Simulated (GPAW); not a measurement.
# VS2 (P-3m1): the V K absorption edge

What does one-electron theory with a core hole give for the V K edge of VS2 (P-3m1)?

Program: GPAW 26.7.0. Level of theory: X-ray absorption from dipole matrix elements to empty bands, plane-wave PAW LDA. Results are calculated unless marked as measured.

## (1) Set-up

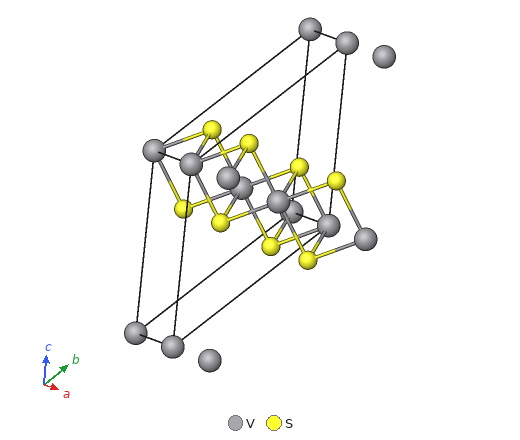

The starting structure, seen slightly off an axis (vanadium grey, sulfur yellow). 2×1×1 cells are drawn. Bonds to atoms that aren't drawn are left out. Some periodic images of atoms are drawn too.

## (2) The field without a hole

The ground state comes first: it tells whether the system has a gap, which decides how the excited electron is treated.

Input file scf.py:

```python
import numpy as np
from ase import Atoms
from ase.parallel import parprint, paropen
from gpaw import GPAW, PW, FermiDirac, Mixer, MixerDif, setup_paths
from gpaw.test import gen
setup_paths.insert(0, '.')
gen('V', name='nch1s', xcname='LDA', corehole=(1, 0, 0), write_xml=True)
from gpaw.mpi import world
world.barrier()

atoms = Atoms('V2S4',
    cell=[[1.63483261, 2.83161315, 0],
     [-1.63483261, 2.83161315, 5.93307177],
     [3.26966523, 0, 5.93307177]],
    scaled_positions=[[0, 0, 0],
     [0.5, 0.5, 0.5],
     [0.38031167, 0.286355, 0.95302167],
     [0.88031167, 0.786355, 0.45302167],
     [0.11968834, 0.213645, 0.54697833],
     [0.61968833, 0.713645, 0.04697833]],
    magmoms=[2.0, -2.0, 0.0, 0.0, 0.0, 0.0],
    pbc=True)
atoms.calc = calc = GPAW(legacy_gpaw=True, mode=PW(430), xc='LDA', setups={0: 'nch1s'},
    kpts={'size': (4, 4, 4), 'gamma': True}, occupations=FermiDirac(0.05),
    charge=0, mixer=MixerDif(0.05, 8, 50), maxiter=150,
    convergence={'density': 0.0001}, txt='scf.txt')
energy = atoms.get_potential_energy() + calc.get_reference_energy()
ef = calc.get_fermi_level()
out = dict(energy=energy, fermi=ef, forces=atoms.get_forces().tolist(), magmoms=atoms.get_magnetic_moments().tolist())
parprint(f'all-electron energy {energy:.4f} eV, Fermi level {ef:.4f} eV')
ev = np.array([[calc.get_eigenvalues(k, s) for k in range(len(calc.get_ibz_k_points()))] for s in range(calc.get_number_of_spins())])
out['homo'], out['lumo'], out['counts'] = ev[ev < ef].max(), ev[ev > ef].min(), sorted(set((ev < ef).sum((0, 2)).tolist()))
out['filled'] = (ev[:, 0] < ef).sum(1).tolist()
import json
with paropen('out.json', 'w') as f:
    json.dump(out, f)
```

Started as:

```bash
> OMP_NUM_THREADS=1 mpirun -n 4 gpaw python scf.py
```

Numbers of over 12 decimals in the logs are rounded to 6 here.

The program printed:

```text
Input parameters:
  convergence: {density: 0.0001}
  kpts: {gamma: True,
         size: (4, 4, 4)}
  maxiter: 150
  mixer: {backend: pulay,
          beta: 0.05,
          method: difference,
          nmaxold: 8,
          weight: 50}
  mode: {ecut: 430.0,
         name: pw}
  occupations: {fixmagmom: False,
                name: fermi-dirac,
                width: 0.05}
  setups: {0: nch1s}

Initialize ...

[... PAW data sets ...]

Reference energy: -94833.539443  # eV

Spin-polarized calculation.
Initial magnetic moment: 0.000000

[... convergence settings ...]
Symmetries present (total): 2
  [... symmetry matrices ...]

64 k-points: 4 x 4 x 4 Monkhorst-Pack grid + [1/8,1/8,1/8]
36 k-points in the irreducible part of the Brillouin zone
       k-points in crystal coordinates                weights
   0:     0.00000000    0.00000000    0.00000000          1/64
   1:     0.00000000    0.00000000    0.25000000          2/64
   2:     0.00000000    0.00000000    0.50000000          1/64
   3:     0.00000000    0.25000000   -0.25000000          2/64
   4:     0.00000000    0.25000000    0.00000000          2/64
   5:     0.00000000    0.25000000    0.25000000          2/64
   6:     0.00000000    0.25000000    0.50000000          2/64
   7:     0.00000000    0.50000000    0.00000000          1/64
   8:     0.00000000    0.50000000    0.25000000          2/64
   9:     0.00000000    0.50000000    0.50000000          1/64
          ...
  35:     0.50000000    0.50000000    0.50000000          1/64

Wave functions: Plane wave expansion
  Cutoff energy: 430.000 eV
  Number of coefficients (min, max): 2200, 2241
  Pulay-stress correction: 0.000000 eV/Ang^3 (de/decut=0.000000)
  Using FFTW library
  Wavefunction extrapolation:
    Improved wavefunction reuse through dual PAW basis

Occupation numbers: Fermi-Dirac:
  width: 0.0500  # eV

Eigensolver
   Davidson(niter=2)

Densities:
  Coarse grid: 16*35*35 grid
  Fine grid: 32*70*70 grid
  Total Charge: 0.000000

Density mixing:
  Method: difference
  Backend: pulay
  Linear mixing parameter: 0.05
  old densities: 8
  Width of damping distribution: 1.1
  Damping of long wavelength oscillations: 50

[... Hamiltonian set-up ...]
Number of atoms: 6
Number of atomic orbitals: 42
Number of bands in calculation: 34
Number of valence electrons: 50
Bands to converge: occupied

... initialized

Initializing position-dependent things.

Density initialized from atomic densities
Creating initial wave functions:
  34 bands from LCAO basis set

              S
                S
             V

         S
            S

       V

Atomic positions and initial magnetic moments

Positions:
   0 V      0.000000    0.000000    0.000000    ( 0.0000,  0.0000,  2.0000)
   1 V      1.634833    2.831613    5.933072    ( 0.0000,  0.0000, -2.0000)
   2 S      3.269665    1.887742    7.353311    ( 0.0000,  0.0000,  0.0000)
   3 S      1.634833    4.719355    7.353311    ( 0.0000,  0.0000,  0.0000)
   4 S      1.634833    0.943871    4.512833    ( 0.0000,  0.0000,  0.0000)
   5 S     -0.000000    3.775484    4.512833    ( 0.0000,  0.0000,  0.0000)

Unit cell:
           periodic     x           y           z      points  spacing
  1. axis:    yes    1.634833    2.831613    0.000000    16     0.1970
  2. axis:    yes   -1.634833    2.831613    5.933072    35     0.1460
  3. axis:    yes    3.269665    0.000000    5.933072    35     0.1460

  Lengths:   3.269665   6.774367   6.774367
  Angles:   49.415420  76.035170  76.035170

Effective grid spacing dv^(1/3) = 0.1776

iter:   1   -43.190507                   +0.0000
iter:   2   -43.613284   -0.32  -1.30    -0.0000
iter:   3   -43.490968   -1.32  -1.31    +0.0000
iter:   4   -43.409832   -1.88  -1.36    +0.0000
iter:   5   -43.216034   -1.18  -1.42    -0.0000
iter:   6   -43.419590   -1.92  -1.73    -0.0000
iter:   7   -43.092021   -1.57  -1.63    -0.0000
iter:   8   -43.086466   -2.85  -2.42    -0.0000
iter:   9   -43.086698c  -3.63  -2.64    -0.0000
iter:  10   -43.088222c  -3.40  -2.63    -0.0000
iter:  11   -43.084986c  -3.56  -2.59    -0.0000
iter:  12   -43.085366c  -3.99  -3.28    -0.0000
iter:  13   -43.084831c  -4.21  -2.99    -0.0000
iter:  14   -43.084825c  -4.68  -3.68    -0.0000
iter:  15   -43.084817c  -6.19  -3.73    -0.0000
iter:  16   -43.084835c  -5.46  -3.96    -0.0000
iter:  17   -43.084823c  -6.73  -4.15c   -0.0000
iter:  18   -43.084824c  -7.99c -4.60c   -0.0000

Converged after 18 iterations.

Dipole moment: (0.000000, 0.000000, -0.000000) |e|*Ang

Total magnetic moment: (0.000000, 0.000000, -0.000001)
Local magnetic moments:
   0 V  ( 0.000000,  0.000000, -0.000056)
   1 V  ( 0.000000,  0.000000,  0.000055)
   2 S  ( 0.000000,  0.000000,  0.000001)
   3 S  ( 0.000000,  0.000000, -0.000001)
   4 S  ( 0.000000,  0.000000, -0.000001)
   5 S  ( 0.000000,  0.000000,  0.000001)

Energy contributions relative to reference atoms: (reference = -94833.539443)

Kinetic:         +6.421593
Potential:      -12.994721
External:        +0.000000
XC:             -36.844113
Entropy (-ST):   -0.040861
Local:           +0.352847
SIC:             +0.000000
--------------------------
Free energy:    -43.105255
Extrapolated:   -43.084824

Spin contamination: 0.000068 electrons
Showing only first 2 kpts
                      Up                     Down
 Kpt  Band  Eigenvalues  Occupancy  Eigenvalues  Occupancy
  0    23      5.54649    0.98654      5.54649    0.98654
  0    24      5.55051    0.98543      5.55051    0.98543
  0    25      5.84344    0.16188      5.84343    0.16188
  0    26      5.98184    0.01198      5.98184    0.01198

  1    23      4.99432    1.00000      4.99432    1.00000
  1    24      5.09992    1.00000      5.09992    1.00000
  1    25      5.75203    0.54583      5.75203    0.54583
  1    26      6.50843    0.00000      6.50842    0.00000

Fermi level: 5.76122

No gap
No difference between direct/indirect transitions

Forces in eV/Ang:
  0 V     0.00000    0.00000    0.00000
  1 V     0.00000    0.00000    0.00000
  2 S    -0.02233    0.01289   -0.19574
  3 S    -0.02230    0.01287   -0.19585
  4 S     0.02230   -0.01287    0.19585
  5 S     0.02233   -0.01289    0.19574
Scalar-relativistic atomic LDA calculation for V (Vanadium, Z=23)
Core hole in 1s state (1s occupation: 2.0)
600 radial gridpoints.
|------------------------------------------------|
|------------------------------------------------|
[... the atom generator's iteration count ...]

Energy contributions:
-------------------------
Kinetic:     +955.029371
XC:           -43.122236
Potential:  -1858.849044
-------------------------
Total:       -946.941909

state      eigenvalue         ekin         rmax
-----------------------------------------------
1s^2.0 :  -196.597232   257.919670        0.044
2s^2.0 :   -22.085145    45.302139        0.256
2p^6.0 :   -18.478769    44.150141        0.208
3s^2.0 :    -2.565793     9.552670        0.820
3p^6.0 :    -1.615533     8.189495        0.844
3d^3.0 :    -0.197746     4.508086        0.888
4s^2.0 :    -0.178072     0.959169        2.730
4p^0.0 :    -0.056085     0.492748        3.640
-----------------------------------------------
(units: Bohr and Hartree)

Generating PAW setup
Kinetic energy of the core from tauc = 876.584188
Cutoffs:
rc(s)=2.370
rc(p)=2.420
rc(d)=2.210
rc(vbar)=2.310
rc(comp)=2.240
rc(nct)=2.420

Kinetic energy of the core states: 871.344464
Charge: 0.0
Core electrons: 10.0
Valence electrons: 13.0
Pseudo-core charge: 0.000000
Shape function alpha=1.993
Pseudo-electron charge 4.828295
state    eigenvalue         norm
--------------------------------
3s(2) :    -2.565793     0.236428
4s(2) :    -0.178072     1.003464
3p(6) :    -1.615533     0.171625
4p(0) :    -0.056085     0.989693
3d(3) :    -0.197746     0.439587
*d    :     0.802254
--------------------------------

Diagonalizing with gridspacing h=0.050

state   all-electron     PAW
-------------------------------
3s:      -2.565793    -2.566150
3p:      -1.615533    -1.616425
3d:      -0.197746    -0.198316
*f:                    0.067119
-------------------------------
all-electron energy -94876.6243 eV, Fermi level 5.7612 eV
```

Elapsed: 33 s, on 4 MPI ranks of Intel Xeon Platinum 8559C (Emerald Rapids), shared host; peak memory 0.32 GiB; 2.2 min of CPU time.

The mesh shows no gap, so the system is treated as a metal and the core electron is put at the Fermi level (neutral cell).

## (3) Supercell without a hole, the energy reference

The photon energy needs a difference of total energies, so the cell and mesh of the coming hole run are first run without a hole.

scf.py: that of step 2 with these lines changed.

```diff
@@ -10,16 +10,22 @@
 
-atoms = Atoms('V2S4',
-    cell=[[1.63483261, 2.83161315, 0],
-     [-1.63483261, 2.83161315, 5.93307177],
-     [3.26966523, 0, 5.93307177]],
+atoms = Atoms('V4S8',
+    cell=[[3.26966523, 5.6632263, 0],
+     [6.53933045, 0, 0],
+     [-3.26966523, 0, -5.93307177]],
     scaled_positions=[[0, 0, 0],
-     [0.5, 0.5, 0.5],
-     [0.38031167, 0.286355, 0.95302167],
-     [0.88031167, 0.786355, 0.45302167],
-     [0.11968834, 0.213645, 0.54697833],
-     [0.61968833, 0.713645, 0.04697833]],
-    magmoms=[2.0, -2.0, 0.0, 0.0, 0.0, 0.0],
+     [0.5, 0, 0],
+     [0.5, 0.5, 0],
+     [0, 0.5, 0],
+     [0.33333333, 0.713645, 0.76062333],
+     [0.83333333, 0.713645, 0.76062333],
+     [0.83333333, 0.213645, 0.76062333],
+     [0.33333333, 0.213645, 0.76062333],
+     [0.16666667, 0.786355, 0.23937667],
+     [0.66666667, 0.786355, 0.23937667],
+     [0.66666667, 0.286355, 0.23937667],
+     [0.16666667, 0.286355, 0.23937667]],
+    magmoms=[2.0, 2.0, -2.0, -2.0, 0.0, 0.0, 0.0, 0.0, 0.0, 0.0, 0.0, 0.0],
     pbc=True)
 atoms.calc = calc = GPAW(legacy_gpaw=True, mode=PW(430), xc='LDA', setups={0: 'nch1s'},
-    kpts={'size': (4, 4, 4), 'gamma': True}, occupations=FermiDirac(0.05),
+    kpts={'size': (3, 3, 3), 'gamma': True}, occupations=FermiDirac(0.1),
     charge=0, mixer=MixerDif(0.05, 8, 50), maxiter=150,
```

The program printed:

```text
Input parameters:
  convergence: {density: 0.0001}
  kpts: {gamma: True,
         size: (3, 3, 3)}
  maxiter: 150
  mixer: {backend: pulay,
          beta: 0.05,
          method: difference,
          nmaxold: 8,
          weight: 50}
  mode: {ecut: 430.0,
         name: pw}
  occupations: {fixmagmom: False,
                name: fermi-dirac,
                width: 0.1}
  setups: {0: nch1s}

Initialize ...

[...]
4s(2) :    -0.178072     1.003464
3p(6) :    -1.615533     0.171625
4p(0) :    -0.056085     0.989693
3d(3) :    -0.197746     0.439587
*d    :     0.802254
--------------------------------

Diagonalizing with gridspacing h=0.050

state   all-electron     PAW
-------------------------------
3s:      -2.565793    -2.566150
3p:      -1.615533    -1.616425
3d:      -0.197746    -0.198316
*f:                    0.067119
-------------------------------
all-electron energy -189753.2361 eV, Fermi level 5.7891 eV
[key lines of the parts left out:]
Converged after 24 iterations.
Dipole moment: (-0.000000, 0.000000, -0.000000) |e|*Ang
Free energy:    -86.326046
Fermi level: 5.78915
```

Elapsed: 58 s, on 4 MPI ranks; peak memory 0.44 GiB; 3.9 min of CPU time.

Reference energy: -189753.236 eV with the cores included.

(Part 1 of 3 ends here.)

[Banner, clock and machine lines of the logs are left out without a mark of their own.]

[Logs are printed without paths, hosts, clocks, repeated set-up lines and the standing remarks that a program may print on its own settings, such as how far it seeks lower states.]

[Hosts, paths, dates, database ids (printed as entryN), source tags and the programs' standing remarks are cut or masked in the printed files.]

[Lists of maxima count a maximum above −3 eV only where it reaches 4 % of the highest in the window and stands out from its surroundings by 2 % of it (1.5 % where it reaches 55 %); shoulders and weaker maxima are passed over, and of the rest the first, up to two pre-edge ones and the few strongest are named.]
